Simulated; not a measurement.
**Single-point calculation, with input and output: SiSbH₅**

- system: SiSbH₅
- method: RHF-CCSD(T), frozen core/def2-TZVPP

The geometry is a randomly displaced structure. Figures and captions count atoms from 1; the log counts them from 0 in places.

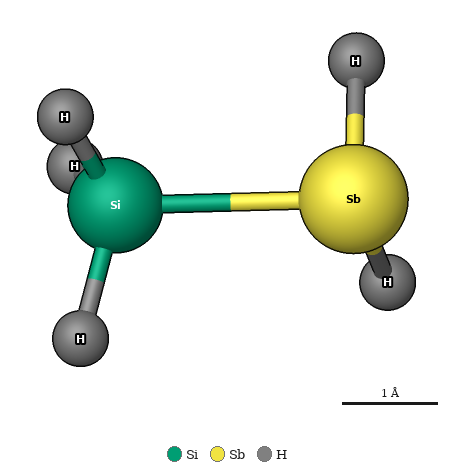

Fig. 1: The structure (ball-and-stick view, seen at a tilt). Sticks mark near contacts.

## Summary

| quantity | value |
| --- | --- |
| outcome | converged |
| total energy | −14465.8925 eV |
| mean-field energy | −14451.2719 eV |
| CCSD correlation | −14.1870 eV |
| (T) correction | −0.4336 eV |
| T1 diagnostic | 0.015 |
| SCF solution under orbital rotations | stable |
| largest force (length of the vector) | 3.143 eV/Å |
| dipole moment | 0.93 D |
| hardware | 2 CPU threads, shared host |
| wall time | 2.6 min (CPU time 5.2 min) |
| peak memory | 2.2 GiB |

## Input
```yaml
crystal:
  periodic: [false, false, false]
  atoms:
    - {symbol: Si, position_ang: [-0.653103, -0.622208, -0.411514]}
    - {symbol: Sb, position_ang: [1.107596, -0.050487, 1.292153]}
    - {symbol: H, position_ang: [-1.829879, -0.818214, 0.235740]}
    - {symbol: H, position_ang: [-0.115160, -1.798136, -1.130971]}
    - {symbol: H, position_ang: [-0.895328, 0.525533, -1.331060]}
    - {symbol: H, position_ang: [0.445539, 1.550768, 1.419354]}
    - {symbol: H, position_ang: [2.340212, 0.793784, 0.009309]}
basis:
  gaussian: {orbitals: def2-TZVPP}
correlation: {method: ccsd_t}
output: {forces: true}
```

## The program's output
```
Functional definition: HF
  name "HF"
  cite "Fock, Z. Phys. 61, 126 (1930) doi:10.1007/BF01340294"
  parent pbe
  exchange = exact_x
  correlation = 0
1073 factors; integrals over basis functions are off by at most 9.4e-4 eV
mean field evaluation 1: about -14450.1167 eV, gradient 1.2e1 eV
mean field evaluation 2: about -14450.2665 eV, gradient 1.2e1 eV
mean field evaluation 4: about -14451.2683 eV, gradient 1.3e0 eV
mean field evaluation 8: about -14451.2719 eV, gradient 6.9e-5 eV
mean field evaluation 16: about -14451.0749 eV, gradient 1.3e0 eV
mean field -14451.27189118 eV, -531.0744465768 hartree, gradient 2.2e-6 eV, S^2 0.000000; 0 other end points of the search recorded, 0 dependent functions left out
9 core orbitals not correlated: weight in the atoms' cores, before any rotation towards them, 1.000 or more for the frozen orbitals, at most 0.000 for the correlated occupied ones
reference -14451.27189118 eV, -531.0744465768 hartree; 12, 12 occupied and 141, 141 virtual orbitals, 1073 factors
second order -13.40921825 eV of doubles, -0.00000000 eV of singles
cycle   1  -13.67594248 eV  change   -2.7e-1 eV  update   9.7e-2
cycle   2  -14.14362627 eV  change   -4.7e-1 eV  update   3.1e-2
cycle   3  -14.19800605 eV  change   -5.4e-2 eV  update   1.5e-2
cycle   4  -14.18621043 eV  change    1.2e-2 eV  update   4.5e-3
cycle   5  -14.18727182 eV  change   -1.1e-3 eV  update   1.6e-3
cycle   6  -14.18699858 eV  change    2.7e-4 eV  update   5.2e-4
cycle   7  -14.18685397 eV  change    1.4e-4 eV  update   1.7e-4
cycle   8  -14.18695353 eV  change   -1.0e-4 eV  update   7.4e-5
cycle   9  -14.18696564 eV  change   -1.2e-5 eV  update   2.5e-5
cycle  10  -14.18694845 eV  change    1.7e-5 eV  update   8.7e-6
cycle  11  -14.18695569 eV  change   -7.2e-6 eV  update   3.6e-6
```

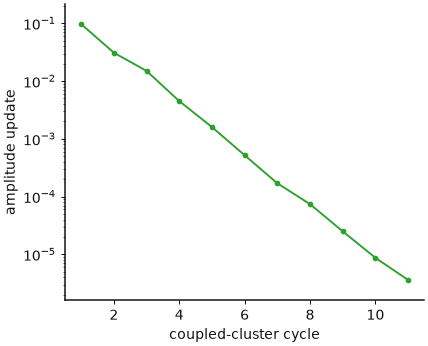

Fig. 2: Convergence of the coupled-cluster equations: amplitude update against the coupled-cluster cycle. The residual falls at every step.

```
perturbative correction -0.43362562 eV, -0.0159354475 hartree
the calculation of the forces begins
Total energy: -14465.89247248 eV, -531.6117430296 hartree
Atom 0 at    -0.653103    -0.622208    -0.411514 Å, force     2.337291     0.923629    -1.887902 eV/Å
Atom 1 at     1.107596    -0.050487     1.292153 Å, force     1.638815     1.824818    -0.845342 eV/Å
Atom 2 at    -1.829879    -0.818214     0.235740 Å, force    -2.510292    -0.775792     1.426082 eV/Å
Atom 3 at    -0.115160    -1.798136    -1.130971 Å, force    -0.297006    -0.091548    -0.092537 eV/Å
Atom 4 at    -0.895328     0.525533    -1.331060 Å, force     0.128826    -0.229836    -0.057192 eV/Å
Atom 5 at     0.445539     1.550768     1.419354 Å, force     0.065686    -0.500792     0.184447 eV/Å
Atom 6 at     2.340212     0.793784     0.009309 Å, force    -1.363319    -1.150478     1.272444 eV/Å
Dipole moment:    -0.131095    -0.138342     0.036713 e Å
```

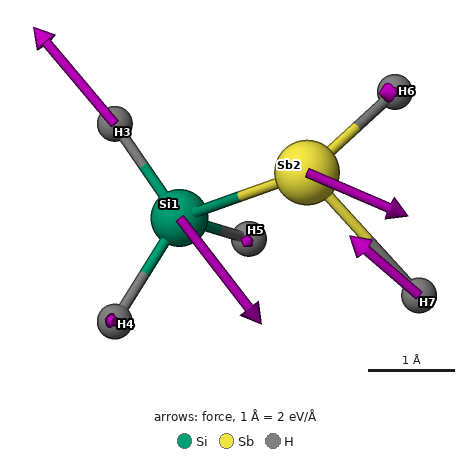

Fig. 3: Forces on the atoms as pink arrows (ball-and-stick view, seen at a tilt; atoms are numbered from 1 in the order of the input). The largest act on Si1 (3.14 eV/Å); H3 (2.99 eV/Å); Sb2 (2.59 eV/Å); H7 (2.19 eV/Å). The geometry is not a stationary point of this energy.

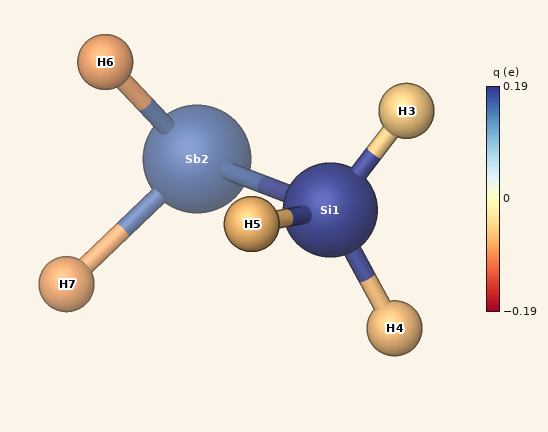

Fig. 4: Mulliken charges, as the colour of each atom (ball-and-stick view, seen at an oblique angle; atoms are numbered from 1 in the order of the input). By element: Si +0.18, Sb +0.16 and H −0.09 to −0.05 e.
